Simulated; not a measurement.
# Band gap of SiO2 (Ima2) from density functionals to GW

Wanted: a ladder of band gaps for SiO2 (Ima2), from density functionals to G0W0.

Program: an electronic-structure code. Level of theory: density functionals, hybrids and G0W0, plane waves, PAW. Results are calculated unless marked as measured.

**1. The structure**

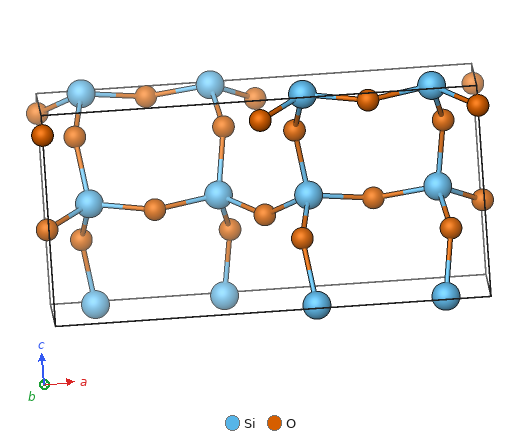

The cell as given, slightly off an axis (silicon blue, oxygen orange). This picture shows the conventional cell, with its axes. Bonds to atoms that aren't drawn are left out. Some periodic images of atoms are drawn too.

Structure file:

```cif
data_structure
_symmetry_space_group_name_H-M 'P 1'
_symmetry_Int_Tables_number 1
_cell_length_a 6.9333
_cell_length_b 6.9333
_cell_length_c 6.9333
_cell_angle_alpha 85.080
_cell_angle_beta 109.956
_cell_angle_gamma 138.114
_cell_volume 201.50
loop_
_atom_site_label
_atom_site_type_symbol
_atom_site_fract_x
_atom_site_fract_y
_atom_site_fract_z
_atom_site_occupancy
Si1 Si 0.85660 0.60183 0.45843 1
Si2 Si 0.14340 0.39817 0.54157 1
Si3 Si 0.85660 0.89817 0.75477 1
Si4 Si 0.14340 0.10183 0.24523 1
O5 O 0.87536 0.76410 0.26992 1
O6 O 0.49418 0.60544 0.73008 1
O7 O 0.87536 0.10544 0.61126 1
O8 O 0.49418 0.26410 0.38874 1
O9 O 0.96610 0.79157 0.67453 1
O10 O 0.11704 0.29157 0.32547 1
O11 O 0.09431 0.59431 0.50000 1
O12 O 0.09431 0.09431 0.00000 1
```

The cell and positions come from the Crystallography Open Database and are kept as given unless a step says otherwise.

The logs state that the PAW files were generated under PBE.

**2. LDA on the 6×6×6 mesh**

Levels along a band path and on the mesh show where this functional puts the band edges.

This step: DFT, LDA, plane waves, PAW; PAW set soft_1.

File input.yaml:

```yaml
crystal:
  lattice:
    - [-5.1085, 3.97895, 2.47825]
    - [5.1085, -3.97895, 2.47825]
    - [5.1085, 3.97895, -2.47825]
  atoms:
    - { symbol: Si, position: [0.8566, 0.60183, 0.45843] }
    - { symbol: Si, position: [0.1434, 0.39817, 0.54157] }
    - { symbol: Si, position: [0.8566, 0.89817, 0.75477] }
    - { symbol: Si, position: [0.1434, 0.10183, 0.24523] }
    - { symbol: O, position: [0.87536, 0.7641, 0.26992] }
    - { symbol: O, position: [0.49418, 0.60544, 0.73008] }
    - { symbol: O, position: [0.87536, 0.10544, 0.61126] }
    - { symbol: O, position: [0.49418, 0.2641, 0.38874] }
    - { symbol: O, position: [0.9661, 0.79157, 0.67453] }
    - { symbol: O, position: [0.11704, 0.29157, 0.32547] }
    - { symbol: O, position: [0.09431, 0.59431, 0.5] }
    - { symbol: O, position: [0.09431, 0.09431, 0.0] }
kpoints:
  mp_grid: { grid: [6, 6, 6] }
  band_path:
    path:
      - [[0.0, 0.0, 0.0], [0.5, -0.5, -0.5], [0.59833332, -0.59833332, -0.40166668]]
      - [[0.40166668, -0.40166668, 0.40166668], [0.0, 0.0, 0.0], [-0.30883604, -0.30883604, 0.30883604]]
      - [[0.30883604, -0.69116396, -0.30883604], [0.5, -0.5, -0.5]]
      - [[0.0, 0.0, 0.0], [0.0, -0.5, 0.0], [0.25, -0.75, 0.25], [0.0, -0.5, 0.5], [0.0, 0.0, 0.0], [0.5, -0.5, 0.0], [0.25, -0.75, 0.25]]
    npoints: 10
hamiltonian:
  xc: lda
  pseudopotentials: { kind: paw, paw: { folder: soft_1 }, xc_functional: pbe }
scf:
  occupations: { method: fermi_dirac, width: 0.02 }
  n_extra_bands: 8
output:
  eigenvalues: true
  forces: true
  stress: true
  write_density: true
  write_potential: true
  elf: true
  volumetric_format: npy
```

Started as:

```console
> dft run input.yaml --threads 3 --pin off --max-ram 92160MiB --backend cuda --events-out ev --progress --plain --runs-dir out --devices 1 --max-vram 13GiB
```

Numbers of over 12 decimals in the logs are rounded to 6 here.

What it wrote:

```text
scf.n_extra_bands = 8 over 32 filled bands (N_el = 64.0): the run solves 40 bands
GPUs: using 1 of 1 available (devices: 1).
Engine: dft, x86_64-unknown-linux-gnu
Pseudopotentials: kind: paw
Pseudopotential: Si, paw, valence charge 4, recommended cutoff 420 eV (normal), soft_1/Si.paw
Pseudopotential: O, paw, valence charge 6, recommended cutoff 420 eV (normal), soft_1/O.paw
Functional definition: SPW92
  exchange = slater_x
  correlation = pw_c
device memory: the entry about to start is reckoned to put 4.8 GiB on a device that reports 41.2 GiB free (of which the cap on the GPU budget leaves the run 13.0 GiB)
GPU FFT provider: cuFFT
GPU libraries: cuBLAS 13.8.2, cuFFT 12.4.0, cuSOLVER 12.3.4
Crystal: 12 atoms, lattice volume = 201.496 Å³
Basis set: ecut = 420 eV, 3965 PW (Γ)
Bands: 40, of which v1, the nominal top of the filled ones, is band 32 counted from 1 (31 counted from 0)
Symmetry: 4 space group operations
Space group: Ima2 (ITA 46), of the structure as read, at distance tolerance 5.9e-5 Å
k-points: 46 of 216 (time reversal used)
Non-local potential: Si, projectors of the file, l = 0: 2, l = 1: 2, l = 2: 1
Non-local potential: O, projectors of the file, l = 0: 2, l = 1: 2, l = 2: 1
PAW form: soft (Blöchl's): semilocal exchange-correlation on the pseudo side does not see the compensation charge
PAW frozen core: Si, regenerated for the run's functional, and the local potential with it (the file was generated under x = pbe(κ = 0.804, μ = 0.219515), c = pbe(β = 0.066725))
PAW frozen core: O, regenerated for the run's functional, and the local potential with it (the file was generated under x = pbe(κ = 0.804, μ = 0.219515), c = pbe(β = 0.066725))
PAW one-centre angular grid: Si, 110 points (default); XC on 64 Gauss nodes
PAW one-centre angular grid: O, 110 points (default); XC on 64 Gauss nodes
Initial density: superposition of atomic densities (chi_scale 0.1, normalization cell, long waves kept (reshape's long-wave potential 0.04 eV rms))
Initial wavefunctions: pseudopotential atomic-orbital guess
GPU buffer pool allocated for 110592 grid points (all kernels)
GPU transforms: local potential and band sums: pruned to the plane-wave sphere, on 48×48×48
Functional: x = slater, c = lda
SCF iter   1: F=—  HF=-6896.837674 eV  |F-HF|=—  |Δ(HF+E_count)|=         —  Δρ=1.08e-1  dr2=2.11e1  ethr=3.10e-3  ⟨swp⟩=8.5  Hψ=10050  notcnv=0
preconditioner: auto → Resta (q_TF=auto, 2.254 Å⁻¹)  ε∞=2.5  [insulator: Δε(μ)=7.283 eV  Ē_g=17.043 eV  σ=0.020 eV  W_gap=1.00  n_scr=44 (ndim 8)  ℏωp=20.9 eV  f_vac=0.247  D(μ)=0.00/eV (n_scr^D=0)  ε∞_Penn≈2.5]
SCF iter   2: F=—  HF=-6890.902711 eV  |F-HF|=—  |Δ(HF+E_count)|=    5.93e0  Δρ=3.88e-2  dr2=1.25e0  ethr=3.10e-3  ⟨swp⟩=4.1  Hψ=5538  notcnv=0  defer=103
SCF iter   3: F=—  HF=-6890.623168 eV  |F-HF|=—  |Δ(HF+E_count)|=   2.80e-1  Δρ=1.73e-2  dr2=3.69e-1  ethr=1.95e-3  ⟨swp⟩=3.2  Hψ=3129  notcnv=0  defer=103
SCF iter   4: F=—  HF=-6890.538425 eV  |F-HF|=—  |Δ(HF+E_count)|=   8.47e-2  Δρ=1.37e-3  dr2=5.33e-3  ethr=5.77e-4  ⟨swp⟩=4.3  Hψ=3729  notcnv=0  defer=103
SCF iter   5: F=—  HF=-6890.542610 eV  |F-HF|=—  |Δ(HF+E_count)|=   4.19e-3  Δρ=1.08e-3  dr2=2.02e-3  ethr=8.33e-6  ⟨swp⟩=3.2  Hψ=3557  notcnv=0  defer=104
SCF iter   6: F=—  HF=-6890.542812 eV  |F-HF|=—  |Δ(HF+E_count)|=   2.02e-4  Δρ=3.79e-4  dr2=3.02e-4  ethr=3.16e-6  ⟨swp⟩=2.2  Hψ=3277  notcnv=0  defer=104
SCF iter   7: F=—  HF=-6890.543100 eV  |F-HF|=—  |Δ(HF+E_count)|=   2.88e-4  Δρ=6.71e-5  dr2=1.82e-5  ethr=4.72e-7  ⟨swp⟩=2.3  Hψ=3007  notcnv=0  defer=104
SCF iter   8: F=—  HF=-6890.543403 eV  |F-HF|=—  |Δ(HF+E_count)|=   3.03e-4  Δρ=2.02e-5  dr2=9.34e-7  ethr=2.85e-8  ⟨swp⟩=2.1  Hψ=2976  notcnv=0  defer=104
SCF iter   9: F=—  HF=-6890.543407 eV  |F-HF|=—  |Δ(HF+E_count)|=   3.08e-6  Δρ=2.05e-5  dr2=6.36e-7  ethr=1.56e-10  ⟨swp⟩=21.7  Hψ=21025  notcnv=0
SCF iter  10: F=-6890.543407 eV  HF=-6890.543407 eV  |F-HF|=3.15e-8  |Δ(HF+E_count)|=   3.54e-8  Δρ=2.01e-6  dr2=9.63e-9  ethr=1.56e-10  ⟨swp⟩=9.9  Hψ=15410  notcnv=0
SCF 1 converged in 10 iterations: F = -6890.543407 eV  dr2 = 9.63e-9
[...]
device memory: the entry about to start is reckoned to put 3.9 GiB on a device that reports 37.5 GiB free (of which the cap on the GPU budget leaves the run 13.0 GiB)
NSCF: frozen V_eff on 114 k-points
SCF converged after 10 iterations
Free energy (F): -6890.543407 eV
Harris-Foulkes:  -6890.543407 eV  (|F-HF|=3.15e-8)
Internal energy: -6890.543407 eV  (E = F + TS)
E sigma→0 (E₀):  -6890.543407 eV
Fermi energy:    2.435342 eV
--- Per-component energies (eV) ---
  E_band       = -459.171598
  E_kinetic    = 1543.939014
  E_local      = -5680.254018  (includes V_loc(G=0)·N_el)
  E_nonlocal   = 527.872718
  E_hartree    = 2222.405232
  E_xc         = -789.609186
  E_vxc        = -919.859247  (∫ρ·V_xc dr)
  E_paw        = -3163.715791  (= ΣΔE_a)
  E_vpaw       = -375.687015  (= ΣTr[D̂ρ^β])
  E_aug_tail   = 0.006818  (compensation charges beyond the density's cutoff)
  E_ewald      = -1552.300889
  E_core_change = 1.112695  (= ΣΔE_core)
  E_smearing   = -0.000000  (= −TS)
  E_closure    = -0.000000  (closes the sum)
  Σ components = -6890.543407   (vs F -6890.543407, Δ=0.00e0)
--- Forces (eV/Å), atoms counted from 1 ---
  atom   1  Si    -0.13721164     0.09687398    -0.01410207
  atom   2  Si     0.13721164    -0.09687398    -0.01410207
  atom   3  Si     0.13721164     0.09687398    -0.01410207
  atom   4  Si    -0.13721164    -0.09687398    -0.01410207
  atom   5  O      0.03378806     0.21585563     0.22599975
  atom   6  O     -0.03378806    -0.21585563     0.22599975
  atom   7  O     -0.03378806     0.21585563     0.22599975
  atom   8  O      0.03378806    -0.21585563     0.22599975
  atom   9  O      0.00000000    -0.07744397     0.01312299
  atom  10  O      0.00000000     0.07744397     0.01312299
  atom  11  O      0.00000000     0.00000000    -0.43692601
  atom  12  O      0.00000000     0.00000000    -0.43692601
  max |Σ_I F_I| component: 1.53e-5 eV/Å
--- Stress (GPa, compression-positive) ---
       -2.148060       0.000000       0.000000
        0.000000      -1.628555       0.000000
        0.000000       0.000000      -2.763780
  P = ⅓ Tr σ = -2.1801 GPa (-21.801 kbar)
--- Band table (eV; the first three rows and the last of 46) ---
  k-point 0: bands = [... 28 lower, -1.2637, -1.1095, -0.8447, -0.6832, 5.2285, 8.6747, 8.6932, 8.7502, ... 4 higher]
  k-point 1: bands = [... 28 lower, -1.2838, -1.0652, -0.8357, -0.6516, 5.3989, 8.1898, 8.7117, 8.7173, ... 4 higher]
  k-point 2: bands = [... 28 lower, -1.2336, -1.0426, -0.7749, -0.6030, 5.8522, 7.4440, 8.6156, 8.7068, ... 4 higher]
  k-point 45: bands = [... 28 lower, -1.3955, -0.9810, -0.5105, -0.4875, 7.0862, 7.1689, 7.8615, 8.0395, ... 4 higher]
```

It took 18 s on 1 × NVIDIA H100 80GB HBM3 (shared by 6 runs) with 3 threads of AMD EPYC 7R13 (Zen 3), shared host; peak memory 1.1 GiB.

This step gave:

| Item | Value |
| --- | --- |
| pressure | -2.180 GPa |
| filled bands | 32 |
| gap | 5.628 eV |
| valence top at | S |
| conduction bottom at | Γ |
| least direct gap | 5.912 eV |

Over mesh and path the gap is 5.628 eV, from k = (0.000, -0.500, 0.500) to k = Γ. The least direct gap found is 5.912 eV, at k = Γ.

**3. r2SCAN on the 6×6×6 mesh**

r2SCAN is a meta-GGA: it depends on the kinetic-energy density as well as on the density and its gradient.

This step: DFT, r2SCAN, plane waves, PAW; PAW set soft_1.

File input.yaml:

```yaml
crystal:
  lattice:
    - [-5.1085, 3.97895, 2.47825]
    - [5.1085, -3.97895, 2.47825]
    - [5.1085, 3.97895, -2.47825]
  atoms:
    - { symbol: Si, position: [0.8566, 0.60183, 0.45843] }
    - { symbol: Si, position: [0.1434, 0.39817, 0.54157] }
    - { symbol: Si, position: [0.8566, 0.89817, 0.75477] }
    - { symbol: Si, position: [0.1434, 0.10183, 0.24523] }
    - { symbol: O, position: [0.87536, 0.7641, 0.26992] }
    - { symbol: O, position: [0.49418, 0.60544, 0.73008] }
    - { symbol: O, position: [0.87536, 0.10544, 0.61126] }
    - { symbol: O, position: [0.49418, 0.2641, 0.38874] }
    - { symbol: O, position: [0.9661, 0.79157, 0.67453] }
    - { symbol: O, position: [0.11704, 0.29157, 0.32547] }
    - { symbol: O, position: [0.09431, 0.59431, 0.5] }
    - { symbol: O, position: [0.09431, 0.09431, 0.0] }
kpoints:
  mp_grid: { grid: [6, 6, 6] }
  band_path:
    path:
      - [0.0, 0.0, 0.0]
      - [0.5, -0.5, -0.5]
      - [0.59833332, -0.59833332, -0.40166668]
      - [0.40166668, -0.40166668, 0.40166668]
      - [-0.30883604, -0.30883604, 0.30883604]
      - [0.30883604, -0.69116396, -0.30883604]
      - [0.0, -0.5, 0.0]
      - [0.25, -0.75, 0.25]
      - [0.0, -0.5, 0.5]
    npoints: 1
hamiltonian:
  xc: r2scan
  pseudopotentials: { kind: paw, paw: { folder: soft_1 } }
scf:
  occupations: { method: fixed }
  n_extra_bands: 8
output:
  eigenvalues: true
  forces: true
  stress: true
```

What it wrote:

```text
[...]
GPUs: using 1 of 1 available (devices: 1).
[...]
GPU FFT provider: cuFFT
GPU libraries: cuBLAS 13.8.2, cuFFT 12.4.0, cuSOLVER 12.3.4
Crystal: 12 atoms, lattice volume = 201.496 Å³
Basis set: ecut = 500 eV, 5089 PW (Γ), exchange–correlation on 216×216×216 points (64 copies of the dense FFT grid, shifted against one another)
Bands: 40, of which v1, the nominal top of the filled ones, is band 32 counted from 1 (31 counted from 0)
Symmetry: 4 space group operations
[...]
k-points: 46 of 216 (time reversal used)
[...]
GPU buffer pool allocated for 157464 grid points (all kernels)
[...]
SCF iter   1: F=—  HF=-7124.925046 eV  |F-HF|=—  |Δ(HF+E_count)|=         —  Δρ=1.12e-1  dr2=2.35e1  dr2_τ=2.70e0  ethr=3.10e-3  ⟨swp⟩=5.2  Hψ=7682  notcnv=0  defer=225
[...]
atom   7  O     -0.01049155     0.15030342     0.18417315
  atom   8  O      0.01049155    -0.15030342     0.18417315
  atom   9  O      0.00000000     0.00599390     0.04926489
  atom  10  O      0.00000000    -0.00599390     0.04926489
  atom  11  O      0.00000000    -0.00000000    -0.39441130
  atom  12  O      0.00000000     0.00000000    -0.39441130
  max |Σ_I F_I| component: 1.85e-5 eV/Å
--- Stress (GPa, compression-positive) ---
       -0.811110       0.000000       0.000000
        0.000000      -0.370994       0.000000
        0.000000       0.000000      -1.464546
  P = ⅓ Tr σ = -0.8822 GPa (-8.822 kbar)
--- Band table (eV; the first three rows and the last of 46) ---
  k-point 0: bands = [... 28 lower, -1.3917, -1.2227, -0.9681, -0.8040, 5.9503, 9.5036, 9.5356, 9.7106, ... 4 higher]
  k-point 1: bands = [... 28 lower, -1.4117, -1.1835, -0.9565, -0.7722, 6.1240, 8.9741, 9.6061, 9.6694, ... 4 higher]
  k-point 2: bands = [... 28 lower, -1.3547, -1.1671, -0.8915, -0.7230, 6.5947, 8.1800, 9.5881, 9.7056, ... 4 higher]
  k-point 45: bands = [... 28 lower, -1.5136, -1.1133, -0.6304, -0.6074, 7.9076, 7.9379, 8.5514, 8.9167, ... 4 higher]
[key lines of the parts left out:]
SCF converged after 9 iterations
Free energy (F): -7120.081534 eV
Fermi energy:    -0.523392 eV
```

Wall time 17 s (1 × NVIDIA H100 80GB HBM3 (shared by 6 runs) with 3 threads); peak memory 1.4 GiB.

Numbers from this step:

| Property | Result |
| --- | --- |
| pressure | -0.8822 GPa |
| gap | 6.474 eV |
| valence top at | k = (0.000, -0.500, 0.500) |
| conduction bottom at | Γ |
| least direct gap | 6.754 eV |

Over mesh and listed points the gap is 6.474 eV, from k = (0.000, -0.500, 0.500) to k = Γ. The least direct gap found is 6.754 eV, at k = Γ. r2SCAN against LDA: 6.474 − 5.628 = +0.846 eV. The runs also differ in plane-wave cutoff (420 eV and 500 eV), so how much of this comes from the functional alone is not known.

**4. HSE06 on the 4×4×4 mesh**

HSE06 mixes in a quarter of exact exchange at short range.

This step: DFT, HSE06, plane waves, PAW; PAW set soft_1.

Changes to input.yaml since step 3:

```diff
@@ -19,3 +19,3 @@
 kpoints:
-  mp_grid: { grid: [6, 6, 6] }
+  mp_grid: { grid: [4, 4, 4] }
   band_path:
@@ -33,3 +33,3 @@
 hamiltonian:
-  xc: r2scan
+  xc: hse06
   pseudopotentials: { kind: paw, paw: { folder: soft_1 } }
@@ -40,3 +40 @@
   eigenvalues: true
-  forces: true
-  stress: true
```

What it wrote:

```text
[...]
GPUs: using 1 of 1 available (devices: 1).
[...]
davidson cushion auto → on  (no smearing: the cushion is to keep the highest requested band from converging to the state above it; pin scf.eigensolver.cushion to override)
[...]
GPU FFT provider: cuFFT
GPU libraries: cuBLAS 13.8.2, cuFFT 12.4.0, cuSOLVER 12.3.4
Crystal: 12 atoms, lattice volume = 201.496 Å³
Basis set: ecut = 420 eV, 3965 PW (Γ)
[...]
Fermi energy:    -1.402902 eV
[...]
--- Band table (eV; the first three rows and the last of 18) ---
  k-point 0: bands = [... 28 lower, -2.3168, -2.1216, -1.8589, -1.6947, 6.0874, 9.5754, 9.7470, 9.9151, ... 4 higher]
  k-point 1: bands = [... 28 lower, -2.3261, -2.0597, -1.8218, -1.6328, 6.4732, 8.6974, 9.8160, 9.8766, ... 4 higher]
  k-point 2: bands = [... 28 lower, -2.1492, -2.1373, -1.7240, -1.5927, 7.3184, 7.6095, 9.7586, 9.9313, ... 4 higher]
  k-point 17: bands = [... 28 lower, -2.4243, -2.0088, -1.5132, -1.4887, 8.0197, 8.1351, 8.7148, 9.0886, ... 4 higher]
[key lines of the parts left out:]
Free energy (F): -7097.551498 eV
```

Wall time 70 s (1 × NVIDIA H100 80GB HBM3 (shared by 6 runs) with 3 threads); peak memory 1.7 GiB.

Numbers from this step:

| Quantity | Value |
| --- | --- |
| gap | 7.490 eV |
| valence top at | k = (0.000, -0.500, 0.500) |
| conduction bottom at | Γ |
| least direct gap | 7.782 eV |
| exact-exchange fraction | 0.25 |

Over mesh and listed points the gap is 7.490 eV, from k = (0.000, -0.500, 0.500) to k = Γ. The least direct gap found is 7.782 eV, at k = Γ. HSE06 against LDA: 7.490 − 5.628 = +1.862 eV. The runs also differ in mesh (6×6×6 and 4×4×4), so how much of this comes from the functional alone is not known.

**5. PBE0 on the 4×4×4 mesh**

PBE0 mixes in a quarter of exact exchange at all distances.

This step: DFT, PBE0, plane waves, PAW; PAW set soft_1.

Changes to input.yaml since step 4:

```diff
@@ -33,3 +33,3 @@
 hamiltonian:
-  xc: hse06
+  xc: pbe0
   pseudopotentials: { kind: paw, paw: { folder: soft_1 } }
```

What it wrote:

```text
[...]
GPUs: using 1 of 1 available (devices: 1).
[...]
GPU FFT provider: cuFFT
GPU libraries: cuBLAS 13.8.2, cuFFT 12.4.0, cuSOLVER 12.3.4
Crystal: 12 atoms, lattice volume = 201.496 Å³
Basis set: ecut = 420 eV, 3965 PW (Γ)
Bands: 40, of which v1, the nominal top of the filled ones, is band 32 counted from 1 (31 counted from 0)
Symmetry: 4 space group operations
[...]
k-points: 18 of 64 (time reversal used)
[...]
Fermi energy:    -1.808756 eV
[...]
--- Band table (eV; the first three rows and the last of 18) ---
  k-point 0: bands = [... 28 lower, -2.7265, -2.5312, -2.2653, -2.1029, 6.4468, 9.9408, 10.1147, 10.2968, ... 4 higher]
  k-point 1: bands = [... 28 lower, -2.7363, -2.4678, -2.2290, -2.0406, 6.8349, 9.0651, 10.1928, 10.2483, ... 4 higher]
  k-point 2: bands = [... 28 lower, -2.5581, -2.5457, -2.1309, -2.0002, 7.6859, 7.9728, 10.1356, 10.3110, ... 4 higher]
  k-point 17: bands = [... 28 lower, -2.8337, -2.4160, -1.9204, -1.8949, 8.3810, 8.5105, 9.0825, 9.4652, ... 4 higher]
[key lines of the parts left out:]
Free energy (F): -7098.955456 eV
```

The job ended after 49 s (1 × NVIDIA H100 80GB HBM3 (shared by 6 runs) with 3 threads; peak memory 1.7 GiB).

Numbers from this step:

```
gap                     : 8.256 eV
valence top at          : k = (0.000, -0.500, 0.500)
conduction bottom at    : Γ
least direct gap        : 8.550 eV
exact-exchange fraction : 0.25
```

Over mesh and listed points the gap is 8.256 eV, from k = (0.000, -0.500, 0.500) to k = Γ. The least direct gap found is 8.550 eV, at k = Γ. PBE0 against HSE06: 8.256 − 7.490 = +0.766 eV, with the same mesh, files and cutoff, and both edges at the same k points.

(Continued in part 2 of 2.)

[Paths, hosts, dates, memory and timing lines, banners, echoed tables and standing remarks are left out of the program output.]

[Logs are printed without paths, hosts, clocks, repeated set-up lines and the standing remarks that a program may print on its own settings, such as how far it seeks lower states.]

[Runs of the session that timed out or met a known fault of the program may be left out.]

[Cells called generated may have been cut or substituted from an entry of the Crystallography Open Database or the Materials Project.]

[Hosts, paths, dates, database ids (printed as entryN), source tags and the programs' standing remarks are cut or masked in the printed files.]

[Where an RPA ε∞ is given, it is that of the G0W0 mesh and is not shown converged in it. Names of k-points follow the symmetry that the program found, which can be lower than the space group named. Band edges on a path are those of the sampled points; other points can move an edge, and change direct to indirect where valleys lie close.]

[Hybrid gaps are those of their k-mesh and are not shown converged in it.]
